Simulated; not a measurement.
**NbP: single-point calculation**

System: NbP (I4₁md, 4 atoms in the cell).
Method: DFT PBE, scalar-relativistic, plane waves, PAW, no spin polarisation.

The structure derives from a Materials Project entry.

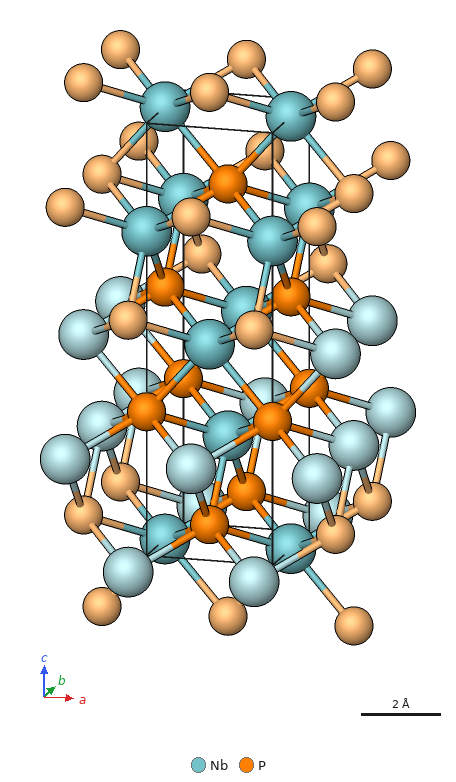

Fig. 1: The structure as given in the input (ball-and-stick view of the cell 2 times as large as that of the calculation, set on its symmetry axes, seen slightly off an axis; neighbours outside the cell are drawn fainter). Near neighbours in the crystal (not all of them lie inside the picture): Nb has 6 P at 2.54 to 2.55 Å; P has 6 Nb at 2.54 to 2.55 Å.

**Summary**

- outcome: converged
- space group (tolerance 0.01 Å): I4₁md (109)
- electrons treated: 36
- free energy: −10620.0741 eV
- Fermi energy: 14.964 eV
- gap on the k-point mesh: none (metallic)
- pressure: −0.02 GPa
- largest force (length of the vector): 0.001 eV/Å
- hardware: 1 thread of Intel Xeon @ 2.50GHz (Skylake/Cascade Lake), 189 GiB of memory available, shared host
- wall time: 3.7 min
- peak memory: 1.2 GiB

**The input**
```yaml
crystal:
  lattice:
    - [-1.6735234221, 1.6735234221, 5.7139822352]
    - [1.6735234221, -1.6735234221, 5.7139822352]
    - [1.6735234221, 1.6735234221, -5.7139822352]
  atoms:
    - { symbol: Nb, position: [0.7500346828, 0.7500346828, 0.0] }
    - { symbol: Nb, position: [0.5000346828, 3.46828e-05, 0.5] }
    - { symbol: P, position: [0.3325938922, 0.3325938922, 0.0] }
    - { symbol: P, position: [0.0825938922, 0.5825938922, 0.5] }
basis:
  ecutwfc: 420
kpoints:
  mp_grid: { grid: [22, 22, 22] }
hamiltonian:
  xc: pbe
scf:
  occupations: { method: gaussian, width: 0.15 }
output:
  forces: true
  stress: true
  eigenvalues: true
```

Launched with:
```bash
dft run input.yaml --threads 1 --pin off --max-ram 2560MiB --backend cpu --events-out ev --progress --plain --runs-dir out
```

**Log**
```
basis.fft_grid_basis auto: the FFT boxes are laid along the combinations [[1, 0, 1], [0, 1, 1], [0, 0, 1]] of the cell's own vectors, 3.347, 3.347 and 6.185 Å long. The dense box has 24×24×45 points. Along the cell's own vectors, as sized, it would have 45×45×45, 3.52 times as many. Of the 8 symmetry operations that the crystal satisfies within crystal.symmetry.tolerance (time reversal apart; of a slab, those that keep its plane) the dense box along the cell's own vectors carries 8, and the one as laid loses 6 of those. basis.fft_grid_basis: typed keeps the cell's own vectors: state it where this run's energies or levels are differenced outside the engine with another run's, or held beside a run that keeps those vectors.
Engine: dft, x86_64-unknown-linux-gnu
Pseudopotentials: kind: paw
Pseudopotential: Nb, paw, valence charge 13, recommended cutoff 420 eV (normal), Nb.paw
Pseudopotential: P, paw, valence charge 5, recommended cutoff 420 eV (normal), P.paw
Functional definition: PBE
  parameter kappa = 0.804
  parameter beta = 0.06672455060314922
  exchange = pbe_x(kappa = kappa, mu = beta*pi^2/3)
  correlation = pbe_c(beta = beta)
Crystal: 4 atoms, lattice volume = 64.012 Å³
Basis set: ecut = 420 eV, 1231 PW (Γ), FFT grids on a1+a3, a2+a3, a3, exchange–correlation on 48×48×90 points (8 copies of the dense FFT grid, shifted against one another)
Bands: 22, of which v1, the nominal top of the filled ones, is band 18 counted from 1 (17 counted from 0)
Symmetry: 8 space group operations
Space group: I41md (ITA 109), of the structure as read, at distance tolerance 4.0e-5 Å
k-points: 834 of 10648 (time reversal used)
Non-local potential: Nb, projectors of the file, l = 0: 3, l = 1: 2, l = 2: 2, l = 3: 1
Non-local potential: P, projectors of the file, l = 0: 2, l = 1: 2, l = 2: 2
PAW form: soft (Blöchl's): semilocal exchange-correlation on the pseudo side does not see the compensation charge
PAW one-centre angular grid: Nb, 590 points (default); XC on 64 Gauss nodes
PAW one-centre angular grid: P, 110 points (default); XC on 64 Gauss nodes
Initial density: superposition of atomic densities (neutral atoms: chi_scale 0, normalization atom), corrected by the library's trained network
Initial wavefunctions: pseudopotential atomic-orbital guess
Functional: x = pbe(κ = 0.804, μ = 0.2195149727645171), c = pbe(β = 0.06672455060314922)
SCF iter   1: F=—  HF=-10620.074619 eV  |F-HF|=—  |Δ(HF+E_count)|=         —  Δρ=8.04e-3  dr2=2.91e-2  ethr=1.77e-3  ⟨swp⟩=5.1  Hψ=88128  notcnv=0
preconditioner: auto → Kerker (q_TF=auto, 2.479 Å⁻¹)  [metal: Δε(μ)=0.014 eV  Ē_g=6.545 eV  σ=0.150 eV  W_gap=0.05  n_scr=12 (ndim 8)  ℏωp=20.8 eV  f_vac=0.000  D(μ)=0.38/eV (n_scr^D=0)]
SCF iter   2: F=—  HF=-10620.073525 eV  |F-HF|=—  |Δ(HF+E_count)|=   1.09e-3  Δρ=4.48e-3  dr2=7.90e-3  ethr=8.07e-5  ⟨swp⟩=1.0  Hψ=25020  notcnv=0
SCF iter   3: F=—  HF=-10620.074087 eV  |F-HF|=—  |Δ(HF+E_count)|=   5.62e-4  Δρ=7.10e-4  dr2=2.62e-4  ethr=2.19e-5  ⟨swp⟩=2.1  Hψ=24715  notcnv=0
SCF iter   4: F=—  HF=-10620.074089 eV  |F-HF|=—  |Δ(HF+E_count)|=   2.74e-6  Δρ=1.17e-4  dr2=8.31e-6  ethr=7.28e-7  ⟨swp⟩=2.6  Hψ=31070  notcnv=0
SCF iter   5: F=—  HF=-10620.074092 eV  |F-HF|=—  |Δ(HF+E_count)|=   2.15e-6  Δρ=2.07e-5  dr2=2.74e-7  ethr=2.31e-8  ⟨swp⟩=2.5  Hψ=27025  notcnv=0
SCF iter   6: F=-10620.074092 eV  HF=-10620.074092 eV  |F-HF|=3.00e-9  |Δ(HF+E_count)|=   1.87e-8  Δρ=5.10e-6  dr2=1.49e-8  ethr=2.78e-10  ⟨swp⟩=5.2  Hψ=76689  notcnv=0
SCF 1 converged in 6 iterations: F = -10620.074092 eV  dr2 = 1.49e-8
  greatest PAW one-centre occupation: 0.998 electrons in one spin orbital (limit 2), on the Nb atom at site 1 (counted from 0), in its partial waves of l = 0
SCF converged after 6 iterations
Free energy (F): -10620.074092 eV
Harris-Foulkes:  -10620.074092 eV  (|F-HF|=3.00e-9)
Internal energy: -10620.069650 eV  (E = F + TS)
E sigma→0 (E₀):  -10620.071871 eV
Entropy (-TS):   -0.004442 eV (-1.110 meV/atom)
Fermi energy:    14.963722 eV
--- Per-component energies (eV) ---
  E_band       = -143.516507
  E_kinetic    = 934.112119
  E_local      = -1719.747260  (includes V_loc(G=0)·N_el)
  E_nonlocal   = 304.801167
  E_hartree    = 559.271765
  E_xc         = -477.575938
  E_vxc        = -552.244923  (∫ρ·V_xc dr)
  E_paw        = -7284.868020  (= ΣΔE_a)
  E_vpaw       = -228.978835  (= ΣTr[D̂ρ^β])
  E_aug_tail   = 0.000022  (compensation charges beyond the density's cutoff)
  E_ewald      = -2936.063505
  E_smearing   = -0.004442  (= −TS)
  E_closure    = 0.000000  (closes the sum)
  Σ components = -10620.074092   (vs F -10620.074092, Δ=0.00e0)
--- Forces (eV/Å), atoms counted from 1 ---
  atom   1  Nb    -0.00000000    -0.00000000    -0.00062184
  atom   2  Nb     0.00000000     0.00000000    -0.00062184
  atom   3  P     -0.00000000     0.00000000     0.00062412
  atom   4  P      0.00000000     0.00000000     0.00062412
  max |Σ_I F_I| component: 4.56e-6 eV/Å
--- Stress (GPa, compression-positive) ---
       -0.001529       0.000000      -0.000000
        0.000000      -0.001529       0.000000
       -0.000000      -0.000000      -0.042374
  P = ⅓ Tr σ = -0.0151 GPa (-0.151 kbar)
--- Band table (eV; the first three rows and the last of 834) ---
  k-point 0: bands = ["-39.9421", "-39.9036", "-16.2230", "-16.0194", "-16.0194", "-15.8750", "-15.8750", "-15.8295", "2.2184", "4.6477", "8.7878", "11.9346", "12.7166", "12.7166", "12.8281", "13.2620", "13.6014", "13.6014", "15.7816", "16.5628", "17.6450", "18.1044"]
  k-point 1: bands = ["-39.9412", "-39.9031", "-16.2201", "-16.0253", "-16.0238", "-15.8813", "-15.8794", "-15.8285", "2.2750", "4.6667", "8.8157", "11.8384", "12.6695", "12.7404", "12.7966", "13.1662", "13.5888", "13.6704", "15.6890", "16.4263", "17.6198", "17.9340"]
  k-point 2: bands = ["-39.9385", "-39.9017", "-16.2116", "-16.0422", "-16.0363", "-15.8982", "-15.8919", "-15.8270", "2.4407", "4.7180", "8.9073", "11.5950", "12.5321", "12.5790", "12.6355", "13.0905", "13.6904", "13.8333", "15.4663", "16.0649", "17.6665", "17.6666"]
  k-point 833: bands = ["-39.9229", "-39.9229", "-16.0296", "-16.0296", "-16.0280", "-16.0280", "-15.8662", "-15.8662", "3.2075", "3.2075", "10.9444", "10.9444", "12.2485", "12.2485", "12.2882", "12.2882", "14.4275", "14.4275", "16.1462", "16.1462", "17.2889", "17.2889"]
```
